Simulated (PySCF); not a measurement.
# r2SCAN/ccECP-cc-pVDZ (core potential) run of C3H2O (2-cyclopropen-1-one)

What is the vertical singlet–triplet gap of C3H2O (2-cyclopropen-1-one) at r2SCAN/ccECP-cc-pVDZ (core potential)? Input form: a Python script.

The results are computed with PySCF 2.14.0.

**Experimental background.**

Millimetre and submillimetre rotational spectroscopy of the gas gives, for the main isotopolog in its ground vibrational state, A₀ = 32040.6859 ± 0.0005 MHz and B₀ = 7825.00076 ± 0.00005 MHz [1]. These constants, like those below, refer to Watson's S reduction, and the uncertainties are one standard deviation [1].

Millimetre spectra of samples with natural isotopic composition give B₀ = 7816.5529 ± 0.0002 MHz with ¹³C at the carbonyl carbon, 7709.4761 ± 0.0001 MHz with ¹³C at one of the CH carbons, and 7344.8771 ± 0.0003 MHz with ¹⁸O [1]. For deuterium-enriched samples, A₀, B₀ and C₀ are 28049.092 ± 0.003, 7510.3156 ± 0.0001 and 5916.1823 ± 0.0001 MHz for the singly deuterated species, and 24535.524 ± 0.001, 7254.9417 ± 0.0001 and 5591.7853 ± 0.0001 MHz for the doubly deuterated one [1].

All these constants are averaged over zero-point vibration. For the main isotopolog, the equilibrium geometry given below implies static A and B values roughly half a per cent above the measured ones, a shift that far exceeds the experimental uncertainties.

A structure fit to the rotational constants of six isotopologs, with vibrational corrections calculated by all-electron MP2, gives semi-empirical equilibrium bond lengths of 120.05 ± 0.12 pm for C=O, 142.87 ± 0.10 pm for C–C, 134.468 ± 0.004 pm for C=C and 107.85 ± 0.02 pm for C–H [1]. The ring angle at the carbonyl carbon is 56.14 ± 0.04°, and the angle between the C–C and C–H bonds at a CH carbon is 153.73 ± 0.03° [1].

This geometry can be compared directly with an optimised structure, but it is not purely experimental, and the standard deviations of the fit may not cover errors in the calculated corrections. The C=O and C–C lengths are the least certain of the four, probably because the carbonyl carbon lies near the centre of mass: ¹³C substitution there lowers B₀ by only 8.448 MHz.

The dipole moment, quoted from earlier work, is 4.39 D and lies along the a axis, which coincides with the CO bond [1].

Sources

[1] "Rotational spectroscopy of isotopic cyclopropenone, $c$-H$_2$C$_3$O, and determination of its equilibrium structure" (2021, arXiv:2102.03570)

This is context; the session makes no direct comparison.

### Step 1. The molecule

C3H2O: 6 atoms, total charge 0, spin state singlet. As SMILES, `O=c1cc1`. Geometry: relaxed at GFN2-xTB.

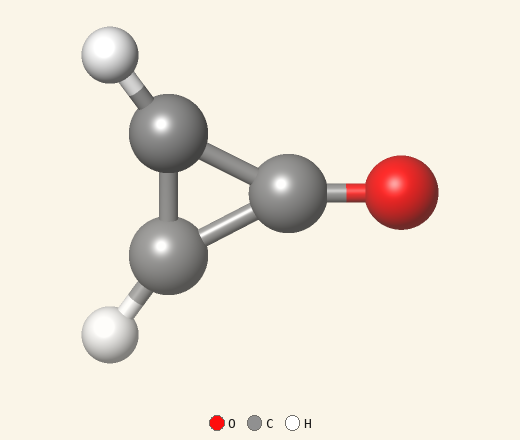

Viewed from a chosen angle; oxygen red, carbon grey, hydrogen white.

### Step 2. The energy at r2SCAN/ccECP-cc-pVDZ (core potential)

The input, input.py:

```python
# 2-cyclopropen-1-one
from pyscf import gto, dft

system = gto.M(
    atom='''
O     -0.037058    -3.501228     1.602620
C     -0.014419    -1.457773     0.667546
C      1.121912     0.443821    -0.883617
C     -1.107039     0.978198     0.232871
H      2.573883     1.156097    -2.089338
H     -2.537260     2.380885     0.469937
''',
    ecp={'O': 'ccecp', 'C': 'ccecp', 'H': 'ccecp'},
    max_memory=1860,
    spin=0,
    verbose=3,
    basis='ccecp-cc-pvdz',
    charge=0,
    unit='bohr',
)

ks = dft.RKS(system)
ks.xc = 'r2scan'
ks.grids.level = 4
ks.conv_tol = 1e-10
ks.kernel()
if not ks.converged:
    ks = ks.newton().run(ks.mo_coeff, ks.mo_occ)

energy = ks.e_tot
print('Final energy', energy)
```

Launch:

```
$ OMP_NUM_THREADS=1 python input.py
```

The program printed:

```text
converged SCF energy = -34.1063401139808
Final energy -34.10634011398084
```

It took 15 s on 1 thread of Arm Neoverse V1, shared host; peak memory 0.33 GiB.

### Step 3. The triplet

The input, geometry.xyz:

```xyz
6

O     -0.019610    -1.852770     0.848070
C     -0.007630    -0.771420     0.353250
C      0.593690     0.234860    -0.467590
C     -0.585820     0.517640     0.123230
H      1.362040     0.611780    -1.105630
H     -1.342660     1.259910     0.248680
```

The input, run.py:

```python
from pyscf import gto, dft

mol = gto.Mole()
mol.atom = 'geometry.xyz'
mol.basis = 'ccecp-cc-pvdz'
mol.verbose = 3
mol.spin = 2
mol.max_memory = 1860
mol.ecp = {'O': 'ccecp', 'C': 'ccecp', 'H': 'ccecp'}
mol.charge = 0
mol.build()

calc0 = dft.UKS(mol)
calc0.xc = 'r2scan'
calc0.grids.level = 4
calc0.conv_tol = 1e-10
calc0.kernel()
if not calc0.converged:
    calc0 = calc0.newton().run(calc0.mo_coeff, calc0.mo_occ)

etot = calc0.e_tot
print('E = %.10f Eh' % etot)
```

Launch:

```
$ OMP_NUM_THREADS=1 python run.py
```

The program printed:

```text
WARN: HOMO -0.142990470271789 >= LUMO -0.354257170219742

WARN: HOMO -0.0238447112917355 >= LUMO -0.144732859793575

WARN: HOMO -0.0677940589847805 >= LUMO -0.209857000965365

WARN: HOMO -0.0955842729449996 >= LUMO -0.214113274371786

WARN: HOMO -0.0936783276758002 >= LUMO -0.219810438682186

WARN: HOMO -0.094058107710421 >= LUMO -0.213858747549848

WARN: HOMO -0.0938815786398186 >= LUMO -0.2131071651115

WARN: HOMO -0.0940867749927314 >= LUMO -0.212929827434291

WARN: HOMO -0.0941086499195076 >= LUMO -0.212937729052234

WARN: HOMO -0.0941054738387952 >= LUMO -0.212938970844873

WARN: HOMO -0.0940967711730361 >= LUMO -0.212932915190736

WARN: HOMO -0.0941038234042084 >= LUMO -0.212937688946119

WARN: HOMO -0.0941022024489726 >= LUMO -0.212936946012595

WARN: HOMO -0.0941022960841686 >= LUMO -0.212937073457633

converged SCF energy = -33.9766213986542  <S^2> = 2.0296909  2S+1 = 3.0197291
E = -33.9766213987 Eh
```

Run time: 28 s. Hardware: 1 thread of Arm Neoverse V1, shared host; peak memory 0.39 GiB.

### Step 4. Results

Level: r2SCAN/ccECP-cc-pVDZ (core potential).

```
                                        quantity         value
                           singlet: total energy  -34.10634 Eh
                          singlet: dipole moment        3.98 D
                            singlet: HOMO energy      -5.80 eV
                            singlet: LUMO energy      -2.00 eV
                          singlet: HOMO–LUMO gap       3.80 eV
                           triplet: total energy  -33.97662 Eh
                          triplet: dipole moment        1.26 D
     triplet: HOMO energy (highest over α and β)      -2.56 eV
                                   triplet: ⟨S²⟩         2.030
vertical energy of the triplet above the singlet      3.530 eV
```

At this shape the triplet lies 3.53 eV (341 kJ/mol) above the singlet. Mulliken charges (singlet) run from -0.14 on O1 to +0.10 on H5; they depend strongly on the basis. Mulliken charges (triplet) run from -0.16 on C3 to +0.12 on H5; they depend strongly on the basis.
